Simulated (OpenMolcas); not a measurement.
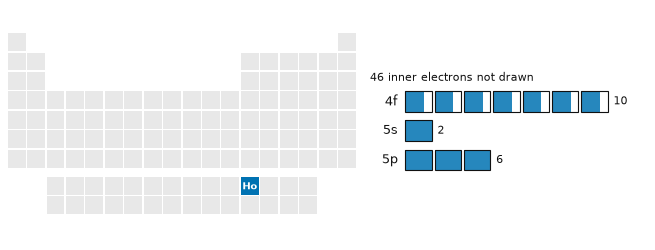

Left, the place of holmium in the periodic table; right, the outer shells of the leading configuration of the lowest level: a box for each of the 2l + 1 orbitals, shaded by the share of the shell that is filled, with the electron count at the right.

**Run report: Ho³⁺, multiconfigurational calculation (part 1 of 2)**

- system: Ho³⁺, among 12 point charges of −1 e at 3.12 Å, cuboctahedron (Oh), whose field is part of the energies.
- method: state-averaged CASSCF, active space 10 electrons in the shell 4f, basis ANO-RCC-VDZP, DKH2 scalar Hamiltonian, spin-orbit coupling by RASSI with atomic mean-field integrals (OpenMolcas)

## The input
```
&GATEWAY
Coord
1

Ho 0.0 0.0 0.0
Basis=ANO-RCC-VDZP
Group=XYZ
NoMove
AngMom=0.0 0.0 0.0
AMFI
XField
6 Angstrom 0
2.206173 2.206173 0.000000 -1.000000
2.206173 -2.206173 0.000000 -1.000000
0.000000 2.206173 2.206173 -1.000000
0.000000 2.206173 -2.206173 -1.000000
2.206173 0.000000 2.206173 -1.000000
2.206173 0.000000 -2.206173 -1.000000
&SEWARD
&RASSCF
FileOrb=start.orb
Symmetry=1
Spin=5
nActEl=10 0 0
Inactive=15 12
Ras2=0 7
CIRoot=35 35 1
SDav=35
CIMx=300
Iter=120 100
PrWF=0.3
OrbListing=Nothing
MaxOrb=0
>>> COPY $Project.JobIph JOB001
&RASSCF
FileOrb=start.orb
Symmetry=1
Spin=3
nActEl=10 0 0
Inactive=15 12
Ras2=0 7
CIRoot=162 162 1
SDav=210
CIMx=300
Iter=120 100
PrWF=0.3
OrbListing=Nothing
MaxOrb=0
CIOnly
>>> COPY $Project.JobIph JOB002
&RASSCF
FileOrb=start.orb
Symmetry=1
Spin=1
nActEl=10 0 0
Inactive=15 12
Ras2=0 7
CIRoot=162 162 1
SDav=196
CIMx=300
Iter=120 100
PrWF=0.3
OrbListing=Nothing
MaxOrb=0
CIOnly
>>> COPY $Project.JobIph JOB003
&RASSI
NrOfJobIphs=3 30 106 31
1 2 3 4 5 6 7 8 9 10 11 12 13 14 15 16 17 18 19 20 21 22 23 24 25 26 27
28 29 30
1 2 3 4 5 6 7 8 9 10 11 12 13 14 15 16 17 18 19 20 21 22 23 24 25 26 27
28 29 30 31 32 33 34 35 36 37 38 39 40 41 42 43 44 45 46 47 48 49 50 51
52 53 54 55 56 57 58 59 60 61 62 63 64 65 66 67 68 69 70 71 72 73 74 75
76 77 78 79 80 81 82 83 84 85 86 87 88 89 90 91 92 93 94 95 96 97 98 99
100 101 102 103 104 105 106
1 2 3 4 5 6 7 8 9 10 11 12 13 14 15 16 17 18 19 20 21 22 23 24 25 26 27
28 29 30 31
IphNames
JOB001
JOB002
JOB003
EJob
SpinOrbit
DIPRint=1.0
SOCoupling=1000.0
Subsets=2
Property=9
'ANGMOM' 1 'ANGMOM' 2 'ANGMOM' 3 'MLTPL  1' 1 'MLTPL  1' 2 'MLTPL  1' 3
'AMFI' 1 'AMFI' 2 'AMFI' 3
SOProperty=3
'ANGMOM' 1 'ANGMOM' 2 'ANGMOM' 3
```

The file start.orb holds starting orbitals from an earlier step. A driver script formed the levels outside the program, from RASSI's spin-orbit matrix and the active-space energies, averaged over the components of each term or state.

Run as:
```bash
OMP_NUM_THREADS=1 MOLCAS_MEM=2252 MOLCAS_PROJECT=a pymolcas a.inp > a.log  # once for each step of the input, in one work folder
```

## Output (extracts)
```
--- SEWARD ---
Basis set label: HO.ANO-RCC...7S6P4D2F1G.

      Electronic valence basis set:
      ------------------
      Associated Effective Charge  67.000000 au
      Associated Actual Charge     67.000000 au
      Nuclear Model: Point charge

      Shell  nPrim  nBasis  Cartesian Spherical Contaminant
         s      25       7        X
         p      22       6        X
         d      15       4                 X
         f      11       2                 X
         g       4       1                 X
                  Relativistic Douglas-Kroll-Hess integrals:
                    - DKH order of Hamiltonian: 2
                    - DKH order of Properties : 0
                  Atomic mean-field integrals
--- RASSCF ---
Wave function specifications:
      -----------------------------

      Number of closed shell electrons          54
      Number of electrons in active shells      10
      Max number of holes in RAS1 space          0
      Max nr of electrons in RAS3 space          0
      Number of inactive orbitals               27
      Number of active orbitals                  7
      Number of secondary orbitals              34
      Spin quantum number                      2.0
      State symmetry                             1
Orbital specifications:
      -----------------------

      Symmetry species                           1   2
                                                ag  au
      Frozen orbitals                            0   0
      Inactive orbitals                         15  12
      Active orbitals                            0   7
      RAS1 orbitals                              0   0
      RAS2 orbitals                              0   7
      RAS3 orbitals                              0   0
      Secondary orbitals                        21  13
      Deleted orbitals                           0   0
      Number of basis functions                 36  32
      Number of CSFs                            35
      Number of root(s) required                35
      Iter CI   SX   CI       RASSCF       Energy    max ROT     max BLB   max BLB  Level Ln srch  Step   QN
          iter iter root      energy       change     param      element    value   shift minimum  type update
 Nr of preliminary CI iterations:   1
      Total energies have been shifted. Add               -12000.00 au
        1   1    7    0  -609.44487866    0.00E+00  -6.69E-02   18  31 2  3.15E-01*  0.00   0.00    SX    NO
        2   1    8    0  -609.48700561   -4.21E-02* -7.22E-02   16  29 2 -3.02E-01*  0.00   0.00    SX    NO
        3   1    7    0  -609.47693565    1.01E-02*  7.08E-02   18  31 2  3.28E-01*  0.00   0.00    SX    NO
        4   1    8    0  -609.48698850   -1.01E-02*  7.14E-02   16  29 2 -2.98E-01*  0.00   0.00    SX    NO
        5   1    7    0  -609.47579562    1.12E-02*  2.22E-02   16  29 2  3.31E-01*  0.00   0.49    LS   YES
        6   1    7    0  -609.57143309   -9.56E-02*  2.56E-02   16  29 2  1.27E-01*  0.00   1.64    SX   YES
        7   1    7    0  -609.57795855   -6.53E-03*  2.09E-02   16  29 2 -9.69E-02*  0.00   0.56    SX   YES
        8   1    7    0  -609.58038703   -2.43E-03*  1.84E-02   16  29 2  8.65E-02*  0.00   0.53    SX   YES
        9   1    7    0  -609.58214137   -1.75E-03*  1.66E-02   16  29 2 -7.51E-02*  0.00   0.53    SX   YES
       10   1    7    0  -609.58298147   -8.40E-04*  1.54E-02   16  29 2  7.08E-02*  0.00   0.52    SX   YES
        ...
       26   1    7    0  -609.58589395    6.90E-06*  7.63E-03   16  29 2  4.74E-02*  0.00   0.50    SX   YES
       27   1    7    0  -609.58787022   -1.98E-03*  2.24E-03   16  29 2 -1.97E-02*  0.00   0.70    QN   YES
       28   1    4    0  -609.58828908   -4.19E-04*  1.12E-05   11  24 2  7.30E-05   0.00   1.00    QN   YES
       29   1    4    0  -609.58828909   -4.69E-09  -1.42E-06   10  23 2  7.07E-06   0.00   1.12    QN   YES
      Convergence after 29 iterations
       30   1    4    0  -609.58828909   -7.28E-11  -1.42E-06   14  27 2  1.85E-07   0.00   1.12    QN   YES
      Natural orbitals and occupation numbers for root  1
      sym 2:   1.063540   1.831476   1.739683   1.305797   1.161729   1.207068   1.690708
      Natural orbitals and occupation numbers for root  2
      sym 2:   1.061926   1.832974   1.301810   1.743713   1.161530   1.206262   1.691785
      Natural orbitals and occupation numbers for root  3
      sym 2:   1.836599   1.729991   1.172293   1.820207   1.162790   1.048199   1.229922
::    RASSCF root number  1 Total energy: -12609.66933063
::    RASSCF root number  2 Total energy: -12609.66933063
::    RASSCF root number  3 Total energy: -12609.66933063
::    RASSCF root number  4 Total energy: -12609.66930540
::    RASSCF root number  5 Total energy: -12609.66929772
::    RASSCF root number  6 Total energy: -12609.66929772
::    RASSCF root number  7 Total energy: -12609.66929772
::    RASSCF root number  8 Total energy: -12609.66924459
::    RASSCF root number  9 Total energy: -12609.66924459
::    RASSCF root number 10 Total energy: -12609.66920340
::    RASSCF root number 11 Total energy: -12609.66920340
::    RASSCF root number 12 Total energy: -12609.66920340
::    RASSCF root number 13 Total energy: -12609.66915828
::    RASSCF root number 14 Total energy: -12609.58833484
::    RASSCF root number 15 Total energy: -12609.58831979
::    RASSCF root number 16 Total energy: -12609.58831979
::    RASSCF root number 17 Total energy: -12609.58831979
::    RASSCF root number 18 Total energy: -12609.58828929
::    RASSCF root number 19 Total energy: -12609.58824329
::    RASSCF root number 20 Total energy: -12609.58824329
::    RASSCF root number 21 Total energy: -12609.58824329
::    RASSCF root number 22 Total energy: -12609.54217844
::    RASSCF root number 23 Total energy: -12609.54206935
::    RASSCF root number 24 Total energy: -12609.54206935
::    RASSCF root number 25 Total energy: -12609.54206935
::    RASSCF root number 26 Total energy: -12609.54199131
::    RASSCF root number 27 Total energy: -12609.54199131
::    RASSCF root number 28 Total energy: -12609.54192770
::    RASSCF root number 29 Total energy: -12609.54192770
::    RASSCF root number 30 Total energy: -12609.54192770
--- RASSCF ---
Wave function specifications:
      -----------------------------

      Number of closed shell electrons          54
      Number of electrons in active shells      10
      Max number of holes in RAS1 space          0
      Max nr of electrons in RAS3 space          0
      Number of inactive orbitals               27
      Number of active orbitals                  7
      Number of secondary orbitals              34
      Spin quantum number                      1.0
      State symmetry                             1
Orbital specifications:
      -----------------------

      Symmetry species                           1   2
                                                ag  au
      Frozen orbitals                            0   0
      Inactive orbitals                         15  12
      Active orbitals                            0   7
      RAS1 orbitals                              0   0
      RAS2 orbitals                              0   7
      RAS3 orbitals                              0   0
      Secondary orbitals                        21  13
      Deleted orbitals                           0   0
      Number of basis functions                 36  32
      Number of CSFs                           210
      Number of root(s) required               162
      Iter CI   SX   CI       RASSCF       Energy    max ROT     max BLB   max BLB  Level Ln srch  Step   QN
          iter iter root      energy       change     param      element    value   shift minimum  type update
 Nr of preliminary CI iterations:   1
        1   1    0    0-12609.47825419    0.00E+00   0.00E+00   14  27 2 -1.01E-02*  0.00   0.00    SX    NO
      Natural orbitals and occupation numbers for root  1
      sym 2:   1.401478   1.464180   1.443796   1.443796   1.401478   1.401478   1.443796
      Natural orbitals and occupation numbers for root  2
      sym 2:   1.409270   1.458878   1.422725   1.470520   1.402954   1.406041   1.429612
      Natural orbitals and occupation numbers for root  3
      sym 2:   1.403223   1.466334   1.453632   1.402764   1.418692   1.413918   1.441438
::    RASSCF root number  1 Total energy: -12609.57282746
::    RASSCF root number  2 Total energy: -12609.57282340
::    RASSCF root number  3 Total energy: -12609.57282340
::    RASSCF root number  4 Total energy: -12609.57282340
::    RASSCF root number  5 Total energy: -12609.57282159
::    RASSCF root number  6 Total energy: -12609.57282159
::    RASSCF root number  7 Total energy: -12609.57282159
::    RASSCF root number  8 Total energy: -12609.57281760
::    RASSCF root number  9 Total energy: -12609.57281760
::    RASSCF root number 10 Total energy: -12609.57281003
::    RASSCF root number 11 Total energy: -12609.57281003
::    RASSCF root number 12 Total energy: -12609.57281003
::    RASSCF root number 13 Total energy: -12609.57280263
::    RASSCF root number 14 Total energy: -12609.57280263
::    RASSCF root number 15 Total energy: -12609.57280263
::    RASSCF root number 16 Total energy: -12609.54595959
::    RASSCF root number 17 Total energy: -12609.54595959
::    RASSCF root number 18 Total energy: -12609.54595959
::    RASSCF root number 19 Total energy: -12609.54595583
::    RASSCF root number 20 Total energy: -12609.54595583
::    RASSCF root number 21 Total energy: -12609.54588903
::    RASSCF root number 22 Total energy: -12609.54588903
::    RASSCF root number 23 Total energy: -12609.54588903
::    RASSCF root number 24 Total energy: -12609.54588269
::    RASSCF root number 25 Total energy: -12609.54588269
::    RASSCF root number 26 Total energy: -12609.54588269
::    RASSCF root number 27 Total energy: -12609.53574218
::    RASSCF root number 28 Total energy: -12609.53573134
::    RASSCF root number 29 Total energy: -12609.53573134
::    RASSCF root number 30 Total energy: -12609.53573134
--- RASSCF ---
Wave function specifications:
      -----------------------------

      Number of closed shell electrons          54
      Number of electrons in active shells      10
      Max number of holes in RAS1 space          0
      Max nr of electrons in RAS3 space          0
      Number of inactive orbitals               27
      Number of active orbitals                  7
      Number of secondary orbitals              34
      Spin quantum number                      0.0
      State symmetry                             1
Orbital specifications:
      -----------------------

      Symmetry species                           1   2
                                                ag  au
      Frozen orbitals                            0   0
      Inactive orbitals                         15  12
      Active orbitals                            0   7
      RAS1 orbitals                              0   0
      RAS2 orbitals                              0   7
      RAS3 orbitals                              0   0
      Secondary orbitals                        21  13
      Deleted orbitals                           0   0
      Number of basis functions                 36  32
      Number of CSFs                           196
      Number of root(s) required               162
      Iter CI   SX   CI       RASSCF       Energy    max ROT     max BLB   max BLB  Level Ln srch  Step   QN
          iter iter root      energy       change     param      element    value   shift minimum  type update
 Nr of preliminary CI iterations:   1
        1   1    0    0-12609.39664697    0.00E+00   0.00E+00   14  27 2 -1.76E-02*  0.00   0.00    SX    NO
      Natural orbitals and occupation numbers for root  1
      sym 2:   1.220013   1.699263   1.719258   1.560327   1.282327   1.147209   1.371603
      Natural orbitals and occupation numbers for root  2
      sym 2:   1.212480   1.699263   1.381335   1.541005   1.150904   1.286120   1.728892
      Natural orbitals and occupation numbers for root  3
      sym 2:   1.479546   1.679996   1.196602   1.791191   1.267216   1.165777   1.419672
::    RASSCF root number  1 Total energy: -12609.51388614
::    RASSCF root number  2 Total energy: -12609.51388614
::    RASSCF root number  3 Total energy: -12609.51388300
::    RASSCF root number  4 Total energy: -12609.51388300
::    RASSCF root number  5 Total energy: -12609.51388300
::    RASSCF root number  6 Total energy: -12609.51384636
::    RASSCF root number  7 Total energy: -12609.51384065
::    RASSCF root number  8 Total energy: -12609.51384065
::    RASSCF root number  9 Total energy: -12609.51384065
::    RASSCF root number 10 Total energy: -12609.51382921
::    RASSCF root number 11 Total energy: -12609.51382921
::    RASSCF root number 12 Total energy: -12609.51382921
::    RASSCF root number 13 Total energy: -12609.51381592
::    RASSCF root number 14 Total energy: -12609.51381592
::    RASSCF root number 15 Total energy: -12609.51379429
::    RASSCF root number 16 Total energy: -12609.51379429
::    RASSCF root number 17 Total energy: -12609.51379429
::    RASSCF root number 18 Total energy: -12609.49629700
::    RASSCF root number 19 Total energy: -12609.49629700
::    RASSCF root number 20 Total energy: -12609.49621465
::    RASSCF root number 21 Total energy: -12609.49621465
::    RASSCF root number 22 Total energy: -12609.49621465
::    RASSCF root number 23 Total energy: -12609.48279255
::    RASSCF root number 24 Total energy: -12609.48279255
::    RASSCF root number 25 Total energy: -12609.48279255
::    RASSCF root number 26 Total energy: -12609.48270954
::    RASSCF root number 27 Total energy: -12609.48270954
::    RASSCF root number 28 Total energy: -12609.48265850
::    RASSCF root number 29 Total energy: -12609.48265850
::    RASSCF root number 30 Total energy: -12609.48265850
```

(Continued in part 2.) Outcome of the run: converged.

Run time: the OpenMolcas run behind this took 60 s of wall time on one thread of Arm Neoverse V2. The host was shared with other jobs.
